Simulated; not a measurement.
**Charge state 0 of H_i (6-fold void) in Na3ScF6 (P2_1/c)**

Aim: the structure, spin and electronic states of H_i (6-fold void) in Na3ScF6 (P2_1/c) with charge 0. The model is a cell of 80 host atoms with 1 H put in.

Method: plane-wave PAW DFT, LDA; relaxation and single points of a defect supercell.

## 1. The starting structure

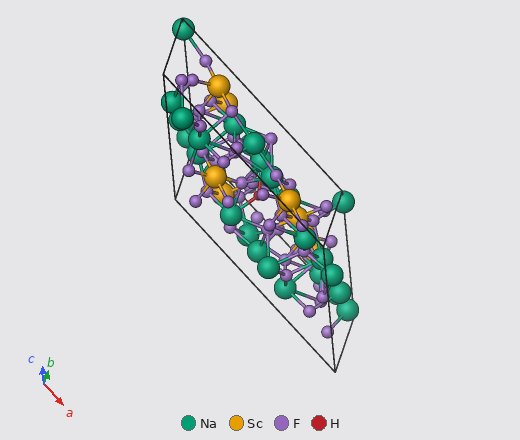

Start, viewed slightly off an axis; sodium teal, scandium orange, fluorine purple, hydrogen red. Bonds to atoms that aren't drawn are left out. Some periodic images of atoms are drawn too.

The cell holds 81 atoms: 24 Na, 8 Sc, 48 F and 1 H. Its edges and angles: a = 14.420 Å, b = 9.704 Å, c = 14.420 Å, α = 131.2°, β = 133.5°, γ = 78.7°. It derives from Na3ScF6 (space group P2_1/c). Nearest the centre at fractional (0.247, 0.262, 0.075): H81 at 0.00 Å, F73 at 1.92 Å, F57 at 1.93 Å, Na6 at 1.95 Å, F33 at 1.95 Å, Na22 at 1.97 Å, F41 at 2.00 Å, Na14 at 2.66 Å.

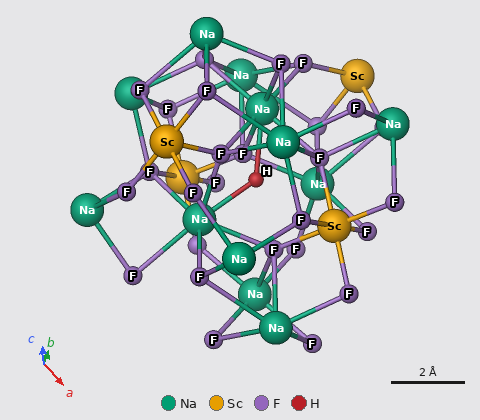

The atoms within 5 Å of the centre.

Known beforehand: the electronic dielectric constant, (2.12, 2.10, 2.11), and the static one, principal values (6.13, 7.03, 30.48), computed on the host (DFPT, PBEsol, on the LDA cell), and a cell off the functional's own equilibrium shifts the ionic part.

The cell's shortest repeat is 9.7 Å.

The run is spin-polarised, with the moment locked to 1 μB.

## 2. Relaxing the atoms, LDA

Each atom starts 0.05 Å or so off its site in a random direction. Forces are taken at the zone centre alone. The electron count is odd, so at least one spin is unpaired; this run locks the moment at 1 μB.

The input, q0_M1.relax_smeared/input.yaml:

```yaml
crystal:
  lattice:
    - [-10.68146621, 5.68821058, 7.84193655]
    - [0.17200666, -5.68821058, 7.85997114]
    - [10.68146621, 5.68821058, -7.84193655]
  atoms:
    - { symbol: Na, position: [0.34966578, 0.27038731, 0.35974352] }
    - { symbol: Na, position: [0.34966578, 0.77038731, 0.85974352] }
    - { symbol: Na, position: [0.84966578, 0.27038731, 0.85974352] }
    - { symbol: Na, position: [0.84966578, 0.77038731, 0.35974352] }
    - { symbol: Na, position: [0.08935622, 0.47961269, 0.32927847] }
    - { symbol: Na, position: [0.08935622, 0.97961269, 0.82927847] }
    - { symbol: Na, position: [0.58935622, 0.47961269, 0.82927847] }
    - { symbol: Na, position: [0.58935622, 0.97961269, 0.32927847] }
    - { symbol: Na, position: [0.15033422, 0.22961269, 0.64025648] }
    - { symbol: Na, position: [0.15033422, 0.72961269, 0.14025648] }
    - { symbol: Na, position: [0.65033422, 0.22961269, 0.14025648] }
    - { symbol: Na, position: [0.65033422, 0.72961269, 0.64025648] }
    - { symbol: Na, position: [0.41064378, 0.02038731, 0.67072153] }
    - { symbol: Na, position: [0.41064378, 0.52038731, 0.17072153] }
    - { symbol: Na, position: [0.91064378, 0.02038731, 0.17072153] }
    - { symbol: Na, position: [0.91064378, 0.52038731, 0.67072153] }
    - { symbol: Na, position: [0.25, 0.25, 0.5] }
    - { symbol: Na, position: [0.25, 0.75, 0.0] }
    - { symbol: Na, position: [0.75, 0.25, 0.0] }
    - { symbol: Na, position: [0.75, 0.75, 0.5] }
    - { symbol: Na, position: [0.25, 0.0, 0.75] }
    - { symbol: Na, position: [0.25, 0.5, 0.25] }
    - { symbol: Na, position: [0.75, 0.0, 0.25] }
    - { symbol: Na, position: [0.75, 0.5, 0.75] }
    - { symbol: Sc, position: [0.0, 0.25, 0.75] }
    - { symbol: Sc, position: [0.0, 0.75, 0.25] }
    - { symbol: Sc, position: [0.5, 0.25, 0.25] }
    - { symbol: Sc, position: [0.5, 0.75, 0.75] }
    - { symbol: Sc, position: [0.0, 0.0, 0.0] }
    - { symbol: Sc, position: [0.0, 0.5, 0.5] }
    - { symbol: Sc, position: [0.5, 0.0, 0.5] }
    - { symbol: Sc, position: [0.5, 0.5, 0.0] }
    - { symbol: F, position: [0.18432817, 0.41876504, 0.02098419] }
    - { symbol: F, position: [0.18432817, 0.91876504, 0.52098419] }
    - { symbol: F, position: [0.68432817, 0.41876504, 0.52098419] }
    - { symbol: F, position: [0.68432817, 0.91876504, 0.02098419] }
    - { symbol: F, position: [0.10221915, 0.33123496, 0.51556313] }
    - { symbol: F, position: [0.10221915, 0.83123496, 0.01556313] }
    - { symbol: F, position: [0.60221915, 0.33123496, 0.01556313] }
    - { symbol: F, position: [0.60221915, 0.83123496, 0.51556313] }
    - { symbol: F, position: [0.31567183, 0.08123496, 0.97901581] }
    - { symbol: F, position: [0.31567183, 0.58123496, 0.47901581] }
    - { symbol: F, position: [0.81567183, 0.08123496, 0.47901581] }
    - { symbol: F, position: [0.81567183, 0.58123496, 0.97901581] }
    - { symbol: F, position: [0.39778085, 0.16876504, 0.48443687] }
    - { symbol: F, position: [0.39778085, 0.66876504, 0.98443687] }
    - { symbol: F, position: [0.89778085, 0.16876504, 0.98443687] }
    - { symbol: F, position: [0.89778085, 0.66876504, 0.48443687] }
    - { symbol: F, position: [0.06253933, 0.04486632, 0.6629523] }
    - { symbol: F, position: [0.06253933, 0.54486632, 0.1629523] }
    - { symbol: F, position: [0.56253933, 0.04486632, 0.1629523] }
    - { symbol: F, position: [0.56253933, 0.54486632, 0.6629523] }
    - { symbol: F, position: [0.11808598, 0.20513368, 0.26767301] }
    - { symbol: F, position: [0.11808598, 0.70513368, 0.76767301] }
    - { symbol: F, position: [0.61808598, 0.20513368, 0.76767301] }
    - { symbol: F, position: [0.61808598, 0.70513368, 0.26767301] }
    - { symbol: F, position: [0.43746067, 0.45513368, 0.3370477] }
    - { symbol: F, position: [0.43746067, 0.95513368, 0.8370477] }
    - { symbol: F, position: [0.93746067, 0.45513368, 0.8370477] }
    - { symbol: F, position: [0.93746067, 0.95513368, 0.3370477] }
    - { symbol: F, position: [0.38191402, 0.29486632, 0.73232699] }
    - { symbol: F, position: [0.38191402, 0.79486632, 0.23232699] }
    - { symbol: F, position: [0.88191402, 0.29486632, 0.23232699] }
    - { symbol: F, position: [0.88191402, 0.79486632, 0.73232699] }
    - { symbol: F, position: [0.34829856, 0.33201458, 0.913991] }
    - { symbol: F, position: [0.34829856, 0.83201458, 0.413991] }
    - { symbol: F, position: [0.84829856, 0.33201458, 0.413991] }
    - { symbol: F, position: [0.84829856, 0.83201458, 0.913991] }
    - { symbol: F, position: [0.08197642, 0.41798542, 0.76628398] }
    - { symbol: F, position: [0.08197642, 0.91798542, 0.26628398] }
    - { symbol: F, position: [0.58197642, 0.41798542, 0.26628398] }
    - { symbol: F, position: [0.58197642, 0.91798542, 0.76628398] }
    - { symbol: F, position: [0.15170144, 0.16798542, 0.086009] }
    - { symbol: F, position: [0.15170144, 0.66798542, 0.586009] }
    - { symbol: F, position: [0.65170144, 0.16798542, 0.586009] }
    - { symbol: F, position: [0.65170144, 0.66798542, 0.086009] }
    - { symbol: F, position: [0.41802358, 0.08201458, 0.23371602] }
    - { symbol: F, position: [0.41802358, 0.58201458, 0.73371602] }
    - { symbol: F, position: [0.91802358, 0.08201458, 0.73371602] }
    - { symbol: F, position: [0.91802358, 0.58201458, 0.23371602] }
    - { symbol: H, position: [0.24675, 0.2619, 0.075462] }
  host:
    repeats: [1, 1, 1]
    atoms:
      - { symbol: Na, position: [0.34966578, 0.27038731, 0.35974352] }
      - { symbol: Na, position: [0.34966578, 0.77038731, 0.85974352] }
      # ... 78 more atoms of the perfect host
basis:
  ecutwfc: 420
  xc_grid: 2
hamiltonian:
  xc: lda
kpoints:
  mp_grid: { grid: [1, 1, 1] }
magnetization:
  spin_polarized: true
  initial_magnetization: 1
  spin_locking: { lock_magnetization: hard }
scf:
  occupations: { method: fermi_dirac, width: 0.01 }
  max_iter: 80
output:
  forces: true
  charged_corrections:
    epsilon: [2.12, 2.1, 2.11]
    static_epsilon: [[7.51, 0.0, -5.63], [0.0, 7.03, 0.0], [-5.63, 0.0, 29.1]]
    defect_position: [0.24675, 0.2619, 0.075462]
relax:
  f_tol: 0.01
  max_steps: 80
  random_displacement: { amplitude: 0.05, seed: 4228 }
checkpoint:
  write: "../q0_M1.relax_smeared.run"
  compress: false
  write_wavefunctions: true
  write_every: 100000
```

The run is started by

```console
dft run input.yaml --threads 4 --pin off --max-ram 7536MiB --backend cpu --events-out ev --progress --plain --runs-dir out
```

Numbers of over 12 decimals in the logs are rounded to 6 here.

Output:

```text
[... repeated set-up lines and file paths are left out, and long positions are rounded to six places ...]
Engine: dft, aarch64-unknown-linux-gnu
Pseudopotentials: kind: paw
Pseudopotential: Na, paw, valence charge 9, recommended cutoff 420 eV (normal), Na.paw
Pseudopotential: Sc, paw, valence charge 11, recommended cutoff 420 eV (normal), Sc.paw
Pseudopotential: F, paw, valence charge 7, recommended cutoff 420 eV (normal), F.paw
Pseudopotential: H, paw, valence charge 1, recommended cutoff 420 eV (normal), H.paw
Functional definition: SPW92
  exchange = slater_x
  correlation = pw_c
Crystal: 81 atoms, lattice volume = 970.464 Å³
Basis set: ecut = 420 eV, 18977 PW (Γ), exchange–correlation on 200×144×200 points (8 copies of the dense FFT grid, shifted against one another)
Bands: 402, of which v1, the nominal top of the filled ones, is band 321 counted from 1 (320 counted from 0)
Symmetry: 1 space group operations
k-points: 1
Non-local potential: Na, projectors of the file, l = 0: 3, l = 1: 2, l = 2: 1
Non-local potential: Sc, projectors of the file, l = 0: 3, l = 1: 2, l = 2: 3, l = 3: 1
Non-local potential: F, projectors of the file, l = 0: 2, l = 1: 2, l = 2: 1
Non-local potential: H, projectors of the file, l = 0: 2, l = 1: 1
PAW form: soft (Blöchl's): semilocal exchange-correlation on the pseudo side does not see the compensation charge
PAW frozen core: Na, regenerated for the run's functional, and the local potential with it (the file was generated under x = pbe(κ = 0.804, μ = 0.219515), c = pbe(β = 0.066725))
PAW frozen core: Sc, regenerated for the run's functional, and the local potential with it (the file was generated under x = pbe(κ = 0.804, μ = 0.219515), c = pbe(β = 0.066725))
PAW frozen core: F, regenerated for the run's functional, and the local potential with it (the file was generated under x = pbe(κ = 0.804, μ = 0.219515), c = pbe(β = 0.066725))
PAW one-centre angular grid: Na, 110 points (default); XC on 64 Gauss nodes
PAW one-centre angular grid: Sc, 590 points (default); XC on 64 Gauss nodes
PAW one-centre angular grid: F, 110 points (default); XC on 64 Gauss nodes
PAW one-centre angular grid: H, 110 points (default); XC on 64 Gauss nodes
Initial density: superposition of atomic densities (chi_scale 0.1, normalization cell, long waves kept (reshape's long-wave potential 0.10 eV rms))
Starting moments: Σ|m| = 1 μB on 81 of 81 sites
Initial wavefunctions: pseudopotential atomic-orbital guess
Functional: x = slater, c = lda
SCF iter   1: F=—  HF=-90230.016934 eV  |F-HF|=—  |Δ(HF+E_count)|=         —  Δρ=8.92e-2 (↑8.88e-2 ↓8.92e-2)  dr2=2.56e2  dr2_m=2.65e-1  M=1.000 μB ∫|m|=1.064 μB  β_m=0.30  ethr=3.10e-3  ⟨swp⟩=5.0  Hψ=2672  notcnv=0  defer=24
preconditioner: auto → Resta (q_TF=auto, 2.546 Å⁻¹)  ε∞=4.2  [insulator: Δε(μ)=1.088 eV  Ē_g=13.049 eV  σ=0.010 eV  W_gap=1.00  n_scr=262 (ndim 8)  ℏωp=23.4 eV  f_vac=0.000  D(μ)=0.00/eV (n_scr^D=0)  ε∞_Penn≈4.2]
spin=Collinear: Resta preconditioning applied to the charge; magnetization (m = ρ↑ − ρ↓) channel mixes plain (no charge-response kernel on spin).
SCF iter   2: F=—  HF=-90170.207869 eV  |F-HF|=—  |Δ(HF+E_count)|=    5.98e1  Δρ=3.39e-2 (↑3.33e-2 ↓3.39e-2)  dr2=4.08e1  dr2_m=2.35e-1  M=1.000 μB ∫|m|=1.053 μB  β_m=0.36  ethr=3.10e-3  ⟨swp⟩=3.0  Hψ=1576  notcnv=0  defer=134
SCF iter   3: F=—  HF=-90157.909777 eV  |F-HF|=—  |Δ(HF+E_count)|=    1.23e1  Δρ=1.69e-2 (↑1.67e-2 ↓1.69e-2)  dr2=1.28e1  dr2_m=9.17e-2  M=1.000 μB ∫|m|=1.041 μB  β_m=0.60  ethr=3.10e-3  ⟨swp⟩=2.0  Hψ=1470  notcnv=0  defer=148
SCF iter   4: F=—  HF=-90152.469810 eV  |F-HF|=—  |Δ(HF+E_count)|=    5.44e0  Δρ=4.39e-3 (↑4.33e-3 ↓4.39e-3)  dr2=1.01e0  dr2_m=1.85e-3  M=1.000 μB ∫|m|=1.028 μB  β_m=0.69  ethr=2.00e-3  ⟨swp⟩=3.5  Hψ=1200  notcnv=0  defer=148
SCF iter   5: F=—  HF=-90152.122210 eV  |F-HF|=—  |Δ(HF+E_count)|=   3.48e-1  Δρ=1.87e-3 (↑1.86e-3 ↓1.87e-3)  dr2=1.21e-1  dr2_m=2.18e-4  M=1.000 μB ∫|m|=1.022 μB  β_m=0.73  ethr=1.57e-4  ⟨swp⟩=6.5  Hψ=1597  notcnv=0  defer=147
SCF iter   6: F=—  HF=-90152.114205 eV  |F-HF|=—  |Δ(HF+E_count)|=   8.01e-3  Δρ=1.03e-3 (↑1.02e-3 ↓1.03e-3)  dr2=2.66e-2  dr2_m=3.65e-5  M=1.000 μB ∫|m|=1.022 μB  β_m=0.70  ethr=1.90e-5  ⟨swp⟩=7.5  Hψ=1261  notcnv=0  defer=148
SCF iter   7: F=—  HF=-90152.112022 eV  |F-HF|=—  |Δ(HF+E_count)|=   2.18e-3  Δρ=2.17e-4 (↑2.12e-4 ↓2.17e-4)  dr2=1.42e-3  dr2_m=3.38e-6  M=1.000 μB ∫|m|=1.021 μB  β_m=0.74  ethr=4.15e-6  ⟨swp⟩=5.0  Hψ=1227  notcnv=0  defer=147
SCF iter   8: F=—  HF=-90152.114452 eV  |F-HF|=—  |Δ(HF+E_count)|=   2.43e-3  Δρ=6.24e-5 (↑6.16e-5 ↓6.24e-5)  dr2=2.07e-4  dr2_m=3.55e-7  M=1.000 μB ∫|m|=1.021 μB  β_m=0.87  ethr=2.21e-7  ⟨swp⟩=2.0  Hψ=1109  notcnv=0  defer=147
SCF iter   9: F=—  HF=-90152.114462 eV  |F-HF|=—  |Δ(HF+E_count)|=   9.86e-6  Δρ=3.87e-5 (↑3.70e-5 ↓3.87e-5)  dr2=3.52e-5  dr2_m=3.48e-8  M=1.000 μB ∫|m|=1.021 μB  β_m=0.76  ethr=3.23e-8  ⟨swp⟩=2.0  Hψ=1250  notcnv=0  defer=147
SCF iter  10: F=—  HF=-90152.114454 eV  |F-HF|=—  |Δ(HF+E_count)|=   7.58e-6  Δρ=1.26e-5 (↑1.23e-5 ↓1.26e-5)  dr2=5.00e-6  dr2_m=5.56e-9  M=1.000 μB ∫|m|=1.021 μB  β_m=0.77  ethr=5.50e-9  ⟨swp⟩=2.0  Hψ=1188  notcnv=0  defer=147
[...]
relax step   6: F+E_penalty+E_count = -90153.12155777 eV  Δ(F+E_penalty+E_count) = -2.873e-3 eV  max|allowed force component| = 8.738e-2 eV/Å  Δτ_max = 0.0380 Å  (6 SCF iters, dr2 threshold 2.11e-6 eV, accepted)
relax step   7: F+E_penalty+E_count = -90153.12812314 eV  Δ(F+E_penalty+E_count) = -6.565e-3 eV  max|allowed force component| = 7.514e-2 eV/Å  Δτ_max = 0.1297 Å  (6 SCF iters, dr2 threshold 3.42e-6 eV, accepted)
relax step   8: F+E_penalty+E_count = -90153.13096852 eV  Δ(F+E_penalty+E_count) = -2.845e-3 eV  max|allowed force component| = 3.049e-2 eV/Å  Δτ_max = 0.0312 Å  (5 SCF iters, dr2 threshold 4.18e-6 eV, accepted)
relax step   9: F+E_penalty+E_count = -90153.13265004 eV  Δ(F+E_penalty+E_count) = -1.682e-3 eV  max|allowed force component| = 2.365e-2 eV/Å  Δτ_max = 0.0479 Å  (7 SCF iters, dr2 threshold 1.53e-7 eV, accepted)
relax step  10: F+E_penalty+E_count = -90153.13365354 eV  Δ(F+E_penalty+E_count) = -1.004e-3 eV  max|allowed force component| = 1.749e-2 eV/Å  Δτ_max = 0.0456 Å  (8 SCF iters, accepted)
relax step  11: F+E_penalty+E_count = -90153.13418870 eV  Δ(F+E_penalty+E_count) = -5.352e-4 eV  max|allowed force component| = 1.426e-2 eV/Å  Δτ_max = 0.0276 Å  (6 SCF iters, dr2 threshold 1.67e-7 eV, accepted)
relax step  12: F+E_penalty+E_count = -90153.13505903 eV  Δ(F+E_penalty+E_count) = -8.703e-4 eV  max|allowed force component| = 7.888e-3 eV/Å  Δτ_max = 0.0311 Å  (7 SCF iters, dr2 threshold 1.11e-7 eV, accepted)
relax step  13: F+E_penalty+E_count = -90153.13505907 eV  Δ(F+E_penalty+E_count) = -3.785e-8 eV  max|allowed force component| = 7.895e-3 eV/Å  Δτ_max = 0.0000 Å  (2 SCF iters, accepted)
[...]
relax step  14: F+E_penalty+E_count = -90153.13533393 eV  Δ(F+E_penalty+E_count) = -2.749e-4 eV  max|allowed force component| = 9.754e-3 eV/Å  Δτ_max = 0.0452 Å  (8 SCF iters, accepted)
NSCF: frozen V_eff on 1 k-points
the band table was solved once a step of the walk had ended and its energy, with any forces and stress, was formed, with the checks that follow a solve (2787 applications of the Hamiltonian). They found nothing against the state; [...]
SCF converged after 8 iterations
Stability checked in part: among states of this total moment the steps that led to this state did not find it unstable. No probe was made; neither looks for a lower state of another moment (fixed_total_moment; see scf.lower_state_search)
Magnetization: 1.0000 μB (321.0000 up, 320.0000 down)
Absolute magnetization: 1.0248 μB (∫|ρ↑−ρ↓|, with the PAW one-centre terms)
Spin contamination: 0.0015 ħ² per cell (⟨S²⟩ above its minimum at these occupations)
Per-site moments (μB) at R_I (Å): [(6.454040018740454e-5, 0.917415), (0.00105701, 0.900046), (1.2108137580395108e-5, 0.918270), [... 78 left out ...]
Free energy (F): -90153.135334 eV
Harris-Foulkes:  -90153.135334 eV  (|F-HF|=3.49e-10)
Internal energy: -90153.135334 eV  (E = F + TS)
E sigma→0 (E₀):  -90153.135334 eV
Fermi energy:    5.196477 (↑ 6.335179, ↓ 3.762573) eV
--- Per-component energies (eV) ---
  E_band       = -8005.344419
  E_kinetic    = 14921.577508
  E_local      = -61793.393413  (includes V_loc(G=0)·N_el)
  E_nonlocal   = 7089.119979
  E_hartree    = 22004.410696
  E_xc         = -5533.482654
  E_vxc        = -7130.855241  (∫ρ·V_xc dr)
  E_paw        = -22142.120988  (= ΣΔE_a)
  E_vpaw       = -5100.708694  (= ΣTr[D̂ρ^β])
  E_aug_tail   = 0.093608  (compensation charges beyond the density's cutoff)
  E_ewald      = -44710.596893
  E_core_change = 11.256825  (= ΣΔE_core)
  E_smearing   = -0.000000  (= −TS)
  E_closure    = -0.000000  (closes the sum)
  Σ components = -90153.135334   (vs F -90153.135334, Δ=0.00e0)
--- Forces (eV/Å), atoms counted from 1 ---
  atom   1  Na    -0.00029063     0.00035493    -0.00289717
  atom   2  Na     0.00079918     0.00018508     0.00054607
  [... 3 atoms left out ...]
  atom   6  Na     0.00145223    -0.00122974     0.00289663
  [... 7 atoms left out ...]
  atom  14  Na    -0.00347222    -0.00093584    -0.00503344
  [... 7 atoms left out ...]
  atom  22  Na     0.00042727    -0.00284796    -0.00056690
  [... 4 atoms left out ...]
  atom  27  Sc    -0.00975411     0.00423510     0.00182287
  [... 5 atoms left out ...]
  atom  33  F     -0.00073606    -0.00018522    -0.00094034
  [... 7 atoms left out ...]
  atom  41  F      0.00086037    -0.00194866     0.00010324
  [... 15 atoms left out ...]
  atom  57  F      0.00418245     0.00050856     0.00177596
  [... 15 atoms left out ...]
  atom  73  F      0.00096452     0.00225156    -0.00020789
  [... 5 atoms left out ...]
  atom  79  F      0.00004550     0.00011422    -0.00155602
  [... 1 atom left out ...]
  atom  81  H     -0.00143267    -0.00082485     0.00372301
  max |Σ_I F_I| component: 3.67e-5 eV/Å
--- Band table (eV) ---
  k-point 0 ↑: bands = ["-44.8336", "-44.8257", "-44.8187", "-44.8057", [... 394 left out ...] "14.7373", "14.7920", "14.8465", "14.9068"]
  k-point 0 ↓: bands = ["-44.8308", "-44.8256", "-44.8186", "-44.8057", [... 394 left out ...] "14.7602", "14.8008", "14.8510", "14.9188"]
--- Relaxed structure (14 steps of the walk, 14 accepted, 0 SCFs on fresh bases) ---
  F+E_penalty+E_count = -90153.13533393 eV   max|allowed force component| = 9.754e-3 eV/Å
  atoms:
    - { symbol: Na, position: [0.352378, 0.275970, 0.362566] }
    - { symbol: Na, position: [0.354410, 0.766500, 0.860017] }
    [... 3 atoms left out ...]
    - { symbol: Na, position: [0.080068, 0.963931, 0.816637] }
    [... 7 atoms left out ...]
    - { symbol: Na, position: [0.418986, 0.543488, 0.173300] }
    [... 7 atoms left out ...]
    - { symbol: Na, position: [0.255207, 0.505346, 0.255238] }
    [... 4 atoms left out ...]
    - { symbol: Sc, position: [0.496470, 0.246707, 0.248829] }
    [... 5 atoms left out ...]
    - { symbol: F, position: [0.185946, 0.446788, 0.030697] }
    [... 7 atoms left out ...]
    - { symbol: F, position: [0.313975, 0.039269, 0.964845] }
    [... 15 atoms left out ...]
    - { symbol: F, position: [0.445950, 0.454433, 0.361819] }
    [... 15 atoms left out ...]
    - { symbol: F, position: [0.149747, 0.167196, 0.083234] }
    [... 5 atoms left out ...]
    - { symbol: F, position: [0.919626, 0.086547, 0.739116] }
    [... 1 atom left out ...]
    - { symbol: H, position: [0.284271, 0.282254, 0.060538] }
```

Run time: 4.2 min. Hardware: 4 threads of Arm Neoverse V1, shared host; peak memory 2.6 GiB; 16 min of CPU time.

(Part 1 of 2 ends here.)

[Logs are printed without paths, hosts, clocks, repeated set-up lines and the standing remarks that a program may print on its own settings, such as how far it seeks lower states.]

[Hosts, paths, dates, database ids (printed as entryN), source tags and the programs' standing remarks are cut or masked in the printed files.]

[A defect's name tells the site on which it was built; relaxed atoms can leave that site.]

[For some hosts the program warned that the k-mesh of the response run may be too coarse for force constants and the static dielectric constant; such warnings are not shown here.]
